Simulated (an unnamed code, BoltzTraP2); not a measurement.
**Carriers in CaMoO4 (powellite)**

How do electrons and holes move in CaMoO4 (powellite)? Find the band edges, their curvature and the transport coefficients against doping.

Main program and level: unnamed code; DFT PBEsol, scalar-relativistic, plane waves, PAW.

**What experiment says.**

For CaMoO4, tetragonal scheelite (thin platelet cleaved from flux-grown single crystal), “The high-pressure behavior of CaMoO4” (2017, arxiv:1709.09825) gives, by optical absorption: band gap (direct optical gap from absorption edge) 4.5 ± 0.05 eV [optical absorption-edge gap of a thin platelet; excitonic effects not separated].

## 1. Starting point

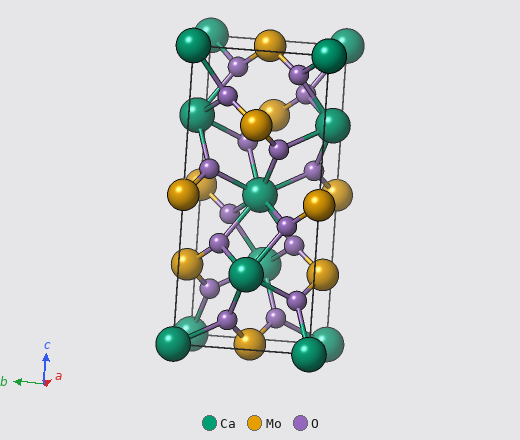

The cell as given, from a free direction (calcium teal, molybdenum orange, oxygen purple). This picture shows the conventional cell, with its axes. Some periodic images of atoms are drawn too.

## 2. A first look on a coarse mesh

A coarse mesh with broad smearing shows cheaply whether there is a gap and how far the cell is from rest. The later settings follow from it.

input.yaml reads:

```yaml
crystal:
  lattice:
    - [-2.6118, 2.6118, 5.71425]
    - [2.6118, -2.6118, 5.71425]
    - [2.6118, 2.6118, -5.71425]
  atoms:
    - { symbol: Ca, position: [0.75, 0.25, 0.5] }
    - { symbol: Ca, position: [0.0, 0.0, 0.0] }
    - { symbol: Mo, position: [0.25, 0.75, 0.5] }
    - { symbol: Mo, position: [0.5, 0.5, 0.0] }
    - { symbol: O, position: [0.57776, 0.98246, 0.89142] }
    - { symbol: O, position: [0.73246, 0.34104, 0.9047] }
    - { symbol: O, position: [0.09104, 0.68634, 0.10858] }
    - { symbol: O, position: [0.43634, 0.82776, 0.0953] }
    - { symbol: O, position: [0.17224, 0.26754, 0.60858] }
    - { symbol: O, position: [0.01754, 0.90896, 0.5953] }
    - { symbol: O, position: [0.65896, 0.56366, 0.39142] }
    - { symbol: O, position: [0.31366, 0.42224, 0.4047] }
kpoints:
  mp_grid: { grid: [6, 6, 6] }
hamiltonian:
  xc: pbesol
scf:
  occupations: { method: gaussian, width: 0.05 }
output:
  forces: true
  stress: true
  eigenvalues: true
```

On the command line:

```sh
dft run input.yaml --threads 4 --pin off --max-ram 10240MiB --backend cpu --events-out ev --progress --plain --runs-dir out
```

Numbers of over 12 decimals in the logs are rounded to 6 here.

The log of the run:

```text
Engine: dft, x86_64-unknown-linux-gnu
Pseudopotentials: kind: paw
Pseudopotential: Ca, paw, valence charge 10, recommended cutoff 420 eV (normal), Ca.paw
Pseudopotential: Mo, paw, valence charge 14, recommended cutoff 420 eV (normal), Mo.paw
Pseudopotential: O, paw, valence charge 6, recommended cutoff 420 eV (normal), O.paw
Functional definition: PBEsol
  exchange = pbesol_x
  correlation = pbesol_c
Crystal: 12 atoms, lattice volume = 155.919 Å³
Basis set: ecut = 420 eV, 3067 PW (Γ), exchange–correlation on 96×96×96 points (8 copies of the dense FFT grid, shifted against one another)
Bands: 60, of which v1, the nominal top of the filled ones, is band 48 counted from 1 (47 counted from 0)
Symmetry: 8 space group operations
Space group: I41/a (ITA 88), of the structure as read, at distance tolerance 5.4e-5 Å
k-points: 36 of 216
Non-local potential: Ca, projectors of the file, l = 0: 3, l = 1: 2, l = 2: 2
Non-local potential: Mo, projectors of the file, l = 0: 3, l = 1: 2, l = 2: 2, l = 3: 1
Non-local potential: O, projectors of the file, l = 0: 2, l = 1: 2, l = 2: 1
PAW form: soft (Blöchl's): semilocal exchange-correlation on the pseudo side does not see the compensation charge
PAW frozen core: Ca, regenerated for the run's functional, and the local potential with it (the file was generated under x = pbe(κ = 0.804, μ = 0.219515), c = pbe(β = 0.066725))
PAW frozen core: Mo, regenerated for the run's functional, and the local potential with it (the file was generated under x = pbe(κ = 0.804, μ = 0.219515), c = pbe(β = 0.066725))
PAW frozen core: O, regenerated for the run's functional, and the local potential with it (the file was generated under x = pbe(κ = 0.804, μ = 0.219515), c = pbe(β = 0.066725))
PAW one-centre angular grid: Ca, 110 points (default); XC on 64 Gauss nodes
PAW one-centre angular grid: Mo, 590 points (default); XC on 64 Gauss nodes
PAW one-centre angular grid: O, 110 points (default); XC on 64 Gauss nodes
Initial density: superposition of atomic densities (neutral atoms: chi_scale 0, normalization atom), corrected by the library's trained network
Initial wavefunctions: pseudopotential atomic-orbital guess
Functional: x = pbesol(κ = 0.804, μ = 0.123457), c = pbesol(β = 0.046)
SCF iter   1: F=—  HF=-17879.832947 eV  |F-HF|=—  |Δ(HF+E_count)|=         —  Δρ=1.55e-2  dr2=3.21e-1  ethr=1.77e-3  ⟨swp⟩=7.5  Hψ=9051  notcnv=0  defer=35
preconditioner: auto → Resta (q_TF=auto, 2.516 Å⁻¹)  ε∞=4.8  [insulator: Δε(μ)=3.299 eV  Ē_g=13.287 eV  σ=0.050 eV  W_gap=1.00  n_scr=36 (ndim 8)  ℏωp=25.9 eV  f_vac=0.040  D(μ)=0.00/eV (n_scr^D=0)  ε∞_Penn≈4.8]
SCF iter   2: F=—  HF=-17879.775391 eV  |F-HF|=—  |Δ(HF+E_count)|=   5.76e-2  Δρ=6.26e-3  dr2=7.82e-2  ethr=3.34e-4  ⟨swp⟩=2.0  Hψ=3715  notcnv=0  defer=288
SCF iter   3: F=—  HF=-17879.762066 eV  |F-HF|=—  |Δ(HF+E_count)|=   1.33e-2  Δρ=1.71e-3  dr2=4.32e-3  ethr=8.14e-5  ⟨swp⟩=2.0  Hψ=2877  notcnv=0  defer=108
automatic band count: iteration 3 solves 55 bands in place of 60: the levels show a gap, and the empty bands left out lie too high to hold charge; the band table lists the bands solved (type scf.n_extra_bands for more)
SCF iter   4: F=—  HF=-17879.761521 eV  |F-HF|=—  |Δ(HF+E_count)|=   5.45e-4  Δρ=4.88e-4  dr2=2.83e-4  ethr=4.50e-6  ⟨swp⟩=2.5  Hψ=3097  notcnv=0  defer=108
SCF iter   5: F=—  HF=-17879.761631 eV  |F-HF|=—  |Δ(HF+E_count)|=   1.11e-4  Δρ=7.29e-5  dr2=9.57e-6  ethr=2.94e-7  ⟨swp⟩=2.7  Hψ=3549  notcnv=0  defer=108
SCF iter   6: F=—  HF=-17879.761568 eV  |F-HF|=—  |Δ(HF+E_count)|=   6.31e-5  Δρ=1.95e-5  dr2=6.32e-7  ethr=9.97e-9  ⟨swp⟩=2.1  Hψ=2851  notcnv=0  defer=108
SCF iter   7: F=-17879.761570 eV  HF=-17879.761569 eV  |F-HF|=4.06e-8  |Δ(HF+E_count)|=   1.28e-6  Δρ=3.91e-6  dr2=2.96e-8  ethr=1.04e-10  ⟨swp⟩=9.5  Hψ=8376  notcnv=0
SCF 1 converged in 7 iterations: F = -17879.761570 eV  dr2 = 2.96e-8
  greatest PAW one-centre occupation: 0.999 electrons in one spin orbital (limit 2), on the Mo atom at site 3 (counted from 0), in its partial waves of l = 0
SCF converged after 7 iterations
Free energy (F): -17879.761570 eV
Harris-Foulkes:  -17879.761569 eV  (|F-HF|=4.06e-8)
Internal energy: -17879.761570 eV  (E = F + TS)
E sigma→0 (E₀):  -17879.761570 eV
Fermi energy:    8.586200 eV
--- Per-component energies (eV) ---
  E_band       = -747.013191
  E_kinetic    = 2827.867613
  E_local      = -6820.537466  (includes V_loc(G=0)·N_el)
  E_nonlocal   = 799.960455
  E_hartree    = 2344.341097
  E_xc         = -1216.104068
  E_vxc        = -1540.949793  (∫ρ·V_xc dr)
  E_paw        = -9177.037459  (= ΣΔE_a)
  E_vpaw       = -702.057112  (= ΣTr[D̂ρ^β])
  E_aug_tail   = 0.019763  (compensation charges beyond the density's cutoff)
  E_ewald      = -6639.209996
  E_core_change = 0.938491  (= ΣΔE_core)
  E_smearing   = -0.000000  (= −TS)
  E_closure    = 0.000000  (closes the sum)
  Σ components = -17879.761570   (vs F -17879.761570, Δ=0.00e0)
--- Forces (eV/Å), atoms counted from 1 ---
  atom   1  Ca     0.00000000     0.00000000     0.00000000
  atom   2  Ca     0.00000000     0.00000000     0.00000000
  atom   3  Mo     0.00000000     0.00000000     0.00000000
  atom   4  Mo     0.00000000    -0.00000000     0.00000000
  atom   5  O      0.11302897     0.16899122     0.14054698
  atom   6  O     -0.16899122     0.11302897     0.14054698
  atom   7  O     -0.11302897    -0.16899122     0.14054698
  atom   8  O      0.16899122    -0.11302897     0.14054698
  atom   9  O     -0.11302897    -0.16899122    -0.14054698
  atom  10  O      0.16899122    -0.11302897    -0.14054698
  atom  11  O      0.11302897     0.16899122    -0.14054698
  atom  12  O     -0.16899122     0.11302897    -0.14054698
  max |Σ_I F_I| component: 9.71e-17 eV/Å
--- Stress (GPa, compression-positive) ---
       -0.121982       0.000000       0.000000
       -0.000000      -0.121982      -0.000000
        0.000000       0.000000      -0.575832
  P = ⅓ Tr σ = -0.2733 GPa (-2.733 kbar)
--- Band table (eV; the first three rows and the last of 36) ---
  k-point 0: bands = [... 44 lower, 6.1733, 6.5340, 6.8626, 6.8626, 10.3093, 10.7316, 11.0630, 11.1006, ... 3 higher]
  k-point 1: bands = [... 44 lower, 6.2760, 6.4803, 6.6077, 6.7736, 10.4297, 10.8159, 11.0139, 11.1680, ... 3 higher]
  k-point 2: bands = [... 44 lower, 6.0786, 6.3382, 6.4668, 6.5856, 10.5658, 10.7920, 11.0049, 11.2235, ... 3 higher]
  k-point 35: bands = [... 44 lower, 6.4208, 6.4208, 6.7947, 6.7947, 10.5258, 10.5258, 10.7983, 10.7983, ... 3 higher]
```

The job ended after 9.5 s (4 threads of Intel Xeon at 2.50GHz (Skylake/Cascade Lake), shared host; peak memory 0.72 GiB; 33 s of CPU time).

Numbers from this step:

```yaml
free_energy: -17879.7616 eV
pressure: -0.2733 GPa
energy_per_atom: -1489.9801 eV
volume_per_atom: 12.99 Å³/atom
vbm_k: 0, 0, 0
cbm_k: 0, 0, 0
gap_on_the_ground_state_mesh: 3.447 eV
direct_gap_on_the_ground_state_mesh: 3.447 eV
```

Force by atom:

| atom | x (eV/Å) | y (eV/Å) | z (eV/Å) | size |
| --- | --- | --- | --- | --- |
| Ca1 | 0.000 | 0.000 | 0.000 | 0.000 |
| Ca2 | 0.000 | 0.000 | 0.000 | 0.000 |
| Mo3 | 0.000 | 0.000 | 0.000 | 0.000 |
| Mo4 | 0.000 | 0.000 | 0.000 | 0.000 |
| O5 | 0.113 | 0.169 | 0.141 | 0.247 |
| O6 | -0.169 | 0.113 | 0.141 | 0.247 |
| O7 | -0.113 | -0.169 | 0.141 | 0.247 |
| O8 | 0.169 | -0.113 | 0.141 | 0.247 |
| O9 | -0.113 | -0.169 | -0.141 | 0.247 |
| O10 | 0.169 | -0.113 | -0.141 | 0.247 |
| O11 | 0.113 | 0.169 | -0.141 | 0.247 |
| O12 | -0.169 | 0.113 | -0.141 | 0.247 |

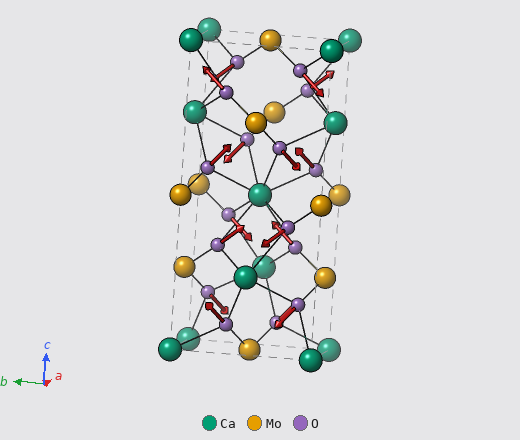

Force as arrows, the longest 0.247 eV/Å. Some periodic images of atoms are drawn too.

The cell starts near rest (-0.3 GPa), and the mesh shows a gap of 3.45 eV.

## 3. The cell as tabulated

The cell keeps its given size, so that the results do not carry the functional's error in volume. The ions relax in it.

input.yaml, as its differences from that of step 2:

```diff
@@ -23,3 +23,3 @@
 scf:
-  occupations: { method: gaussian, width: 0.05 }
+  occupations: { method: gaussian, width: 0.02 }
 output:
@@ -28 +28,6 @@
   eigenvalues: true
+  populations: true
+relax:
+  adjacent_minimum: "off"
+  f_tol: 0.001
+  max_steps: 60
```

The log of the run:

```text
[...]
Crystal: 12 atoms, lattice volume = 155.919 Å³
Basis set: ecut = 420 eV, 3067 PW (Γ), exchange–correlation on 96×96×96 points (8 copies of the dense FFT grid, shifted against one another)
Bands: 60, of which v1, the nominal top of the filled ones, is band 48 counted from 1 (47 counted from 0)
Symmetry: 8 space group operations
[...]
k-points: 36 of 216
[...]
SCF iter   1: F=—  HF=-17879.832960 eV  |F-HF|=—  |Δ(HF+E_count)|=         —  Δρ=1.55e-2  dr2=3.21e-1  ethr=1.77e-3  ⟨swp⟩=7.6  Hψ=9161  notcnv=0  defer=3
[...]
SCF iter   7: F=-17879.761570 eV  HF=-17879.761569 eV  |F-HF|=3.85e-8  |Δ(HF+E_count)|=   1.33e-6  Δρ=4.14e-6  dr2=3.37e-8  ethr=1.04e-10  ⟨swp⟩=10.7  Hψ=10107  notcnv=0
SCF 1 converged in 7 iterations: F = -17879.761570 eV  dr2 = 3.37e-8
[...]
relax step   1: F+E_penalty+E_count = -17879.76156954 eV  Δ(F+E_penalty+E_count) = +0.000e0 eV  max|allowed force component| = 1.690e-1 eV/Å  Δτ_max = 0.0000 Å  (7 SCF iters, dr2 threshold 1.00e-7 eV, accepted)
[...]
iter 1 solved again at ethr=1.55e-6 eV; its pass at ethr=3.10e-3 eV (dr2=1.48e-3 eV) is discarded
[...]
SCF iter   5: F=-17879.767388 eV  HF=-17879.767388 eV  |F-HF|=4.87e-8  |Δ(HF+E_count)|=   5.19e-7  Δρ=1.53e-5  dr2=4.63e-7  ethr=1.86e-9  ⟨swp⟩=8.1  Hψ=10035  notcnv=0
SCF 2 converged in 5 iterations: F = -17879.767388 eV  dr2 = 4.63e-7
relax step   2: F+E_penalty+E_count = -17879.76738849 eV  Δ(F+E_penalty+E_count) = -5.819e-3 eV  max|allowed force component| = 2.619e-2 eV/Å  Δτ_max = 0.0082 Å  (5 SCF iters, dr2 threshold 1.78e-6 eV, accepted)
SCF iter   1: F=—  HF=-17879.767612 eV  |F-HF|=—  |Δ(HF+E_count)|=         —  Δρ=1.60e-4  dr2=5.02e-5  ethr=4.70e-7  ⟨swp⟩=2.1  Hψ=4004  notcnv=0  defer=281
[...]
SCF iter   5: F=-17879.767528 eV  HF=-17879.767528 eV  |F-HF|=9.35e-10  |Δ(HF+E_count)|=   2.13e-8  Δρ=3.85e-6  dr2=2.97e-8  ethr=4.47e-11  ⟨swp⟩=7.1  Hψ=9615  notcnv=0
SCF 3 converged in 5 iterations: F = -17879.767528 eV  dr2 = 2.97e-8
relax step   3: F+E_penalty+E_count = -17879.76752843 eV  Δ(F+E_penalty+E_count) = -1.399e-4 eV  max|allowed force component| = 1.883e-3 eV/Å  Δτ_max = 0.0014 Å  (5 SCF iters, dr2 threshold 4.29e-8 eV, accepted)
SCF iter   1: F=—  HF=-17879.767606 eV  |F-HF|=—  |Δ(HF+E_count)|=         —  Δρ=7.42e-5  dr2=5.30e-6  ethr=2.32e-7  ⟨swp⟩=2.0  Hψ=3757  notcnv=0  defer=32
[...]
SCF iter   6: F=-17879.767533 eV  HF=-17879.767533 eV  |F-HF|=1.46e-11  |Δ(HF+E_count)|=   1.01e-9  Δρ=2.50e-7  dr2=6.96e-11  ethr=1.04e-12  ⟨swp⟩=7.8  Hψ=8233  notcnv=0
SCF 4 converged in 6 iterations: F = -17879.767533 eV  dr2 = 6.96e-11
relax step   4: F+E_penalty+E_count = -17879.76753299 eV  Δ(F+E_penalty+E_count) = -4.556e-6 eV  max|allowed force component| = 8.572e-4 eV/Å  Δτ_max = 0.0009 Å  (6 SCF iters, accepted)
SCF converged after 6 iterations
Free energy (F): -17879.767533 eV
[...]
Internal energy: -17879.767533 eV  (E = F + TS)
E sigma→0 (E₀):  -17879.767533 eV
Fermi energy:    8.566929 eV
[...]
--- Forces (eV/Å), atoms counted from 1 ---
  atom   1  Ca    -0.00000000     0.00000000     0.00000000
  atom   2  Ca    -0.00000000     0.00000000     0.00000000
  atom   3  Mo     0.00000000     0.00000000     0.00000000
  atom   4  Mo     0.00000000    -0.00000000     0.00000000
  atom   5  O     -0.00025608     0.00085721    -0.00074824
  atom   6  O     -0.00085721    -0.00025608    -0.00074824
  atom   7  O      0.00025608    -0.00085721    -0.00074824
  atom   8  O      0.00085721     0.00025608    -0.00074824
  atom   9  O      0.00025608    -0.00085721     0.00074824
  atom  10  O      0.00085721     0.00025608     0.00074824
  atom  11  O     -0.00025608     0.00085721     0.00074824
  atom  12  O     -0.00085721    -0.00025608     0.00074824
  max |Σ_I F_I| component: 3.90e-18 eV/Å
--- Stress (GPa, compression-positive) ---
       -1.227057      -0.000000      -0.000000
        0.000000      -1.227057       0.000000
        0.000000      -0.000000      -1.655493
  P = ⅓ Tr σ = -1.3699 GPa (-13.699 kbar)
--- Band table (eV; the first three rows and the last of 36) ---
  k-point 0: bands = [... 44 lower, 6.1835, 6.5421, 6.8717, 6.8717, 10.2620, 10.6776, 10.9987, 11.0453, ... 8 higher]
  k-point 1: bands = [... 44 lower, 6.2855, 6.4859, 6.6159, 6.7816, 10.3790, 10.7603, 10.9564, 11.1030, ... 8 higher]
  k-point 2: bands = [... 44 lower, 6.0844, 6.3393, 6.4727, 6.5934, 10.5111, 10.7345, 10.9439, 11.1565, ... 8 higher]
  k-point 35: bands = [... 44 lower, 6.4239, 6.4239, 6.8068, 6.8068, 10.4771, 10.4771, 10.7442, 10.7442, ... 8 higher]
--- Relaxed structure (4 steps of the walk, 4 accepted, 0 SCFs on fresh bases) ---
  F+E_penalty+E_count = -17879.76753299 eV   max|allowed force component| = 8.572e-4 eV/Å
  atoms:
    - { symbol: Ca, position: [0.75, 0.250000, 0.5] }
    - { symbol: Ca, position: [0, 0, 0] }
    - { symbol: Mo, position: [0.250000, 0.75, 0.5] }
    - { symbol: Mo, position: [0.5, 0.5, 0] }
    - { symbol: O, position: [0.577996, 0.984568, 0.893041] }
    - { symbol: O, position: [0.734568, 0.341527, 0.906572] }
    - { symbol: O, position: [0.091527, 0.684955, 0.106959] }
    - { symbol: O, position: [0.434955, 0.827996, 0.093428] }
    - { symbol: O, position: [0.172004, 0.265432, 0.606959] }
    - { symbol: O, position: [0.015432, 0.908473, 0.593428] }
    - { symbol: O, position: [0.658473, 0.565045, 0.393041] }
    - { symbol: O, position: [0.315045, 0.422004, 0.406572] }
--- Löwdin populations: 12 sites ---
  site symbol       q [e]
     0     Ca      8.3084
     1     Ca      8.3084
     2     Mo     12.4270
     3     Mo     12.4270
     4      O      6.7191
     5      O      6.7191
     6      O      6.7191
     7      O      6.7191
     8      O      6.7191
     9      O      6.7191
    10      O      6.7191
    11      O      6.7191
  spilling = 0.008085 (of n_electrons = 96.000000)
```

It took 40 s on 4 threads; peak memory 0.75 GiB; 2.4 min of CPU time.

Step by step:

| step | energy less that of the first step (eV) | largest force component (eV/Å) |
| --- | --- | --- |
| 1 | 0.0000 | 0.1690 |
| 2 | -0.0058 | 0.0262 |
| 3 | -0.0060 | 0.0019 |
| 4 | -0.0060 | 0.0009 |

The run keeps the 8 symmetry operations that it works with, so distortions that break them were not tested.

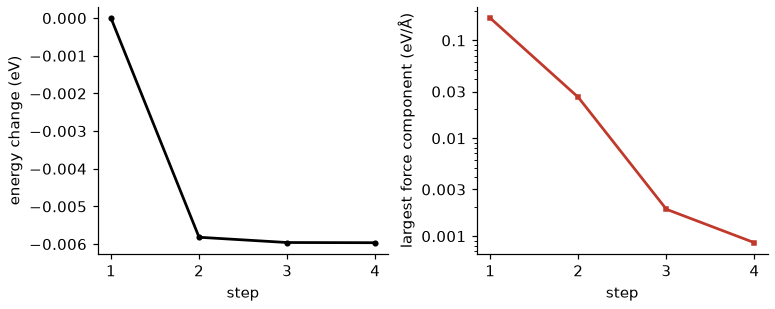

Energy and largest force along the relaxation.

The atoms that moved most (Å):

| atom | dx | dy | dz | length |
| --- | --- | --- | --- | --- |
| O10 | -0.001 | -0.009 | -0.004 | 0.010 |
| O11 | 0.009 | -0.001 | -0.004 | 0.010 |
| O12 | 0.001 | 0.009 | -0.004 | 0.010 |
| O9 | -0.009 | 0.001 | -0.004 | 0.010 |
| O6 | 0.001 | 0.009 | 0.004 | 0.010 |
| O5 | 0.009 | -0.001 | 0.004 | 0.010 |
| O7 | -0.009 | 0.001 | 0.004 | 0.010 |
| O8 | -0.001 | -0.009 | 0.004 | 0.010 |

Final coordinates:

```cif
data_structure
_symmetry_space_group_name_H-M 'P 1'
_symmetry_Int_Tables_number 1
_cell_length_a 6.8041
_cell_length_b 6.8041
_cell_length_c 6.8041
_cell_angle_alpha 134.854
_cell_angle_beta 134.854
_cell_angle_gamma 65.757
_cell_volume 155.92
loop_
_atom_site_label
_atom_site_type_symbol
_atom_site_fract_x
_atom_site_fract_y
_atom_site_fract_z
_atom_site_occupancy
Ca1 Ca 0.75000 0.25000 0.50000 1
Ca2 Ca 0.00000 0.00000 0.00000 1
Mo3 Mo 0.25000 0.75000 0.50000 1
Mo4 Mo 0.50000 0.50000 0.00000 1
O5 O 0.57800 0.98457 0.89304 1
O6 O 0.73457 0.34153 0.90657 1
O7 O 0.09153 0.68496 0.10696 1
O8 O 0.43496 0.82800 0.09343 1
O9 O 0.17200 0.26543 0.60696 1
O10 O 0.01543 0.90847 0.59343 1
O11 O 0.65847 0.56504 0.39304 1
O12 O 0.31504 0.42200 0.40657 1
```

Numbers from this step:

| Property | Result |
| --- | --- |
| free energy | -17879.7675 eV |
| pressure | -1.370 GPa |
| energy per atom | -1489.9806 eV |
| gap on the ground-state mesh | 3.390 eV |
| direct gap on the ground-state mesh | 3.390 eV |

The relaxation ends 0.5 meV an atom lower, with a largest force component of 8.6e-4 eV/Å.

(Part 1 of 3 ends here.)

[Launcher and loader lines and one remark on files are left out of these logs.]

[Logs are printed without paths, hosts, clocks, repeated set-up lines and the standing remarks that a program may print on its own settings, such as how far it seeks lower states.]

[Hosts, paths, dates, database ids (printed as entryN), source tags and the programs' standing remarks are cut or masked in the printed files.]
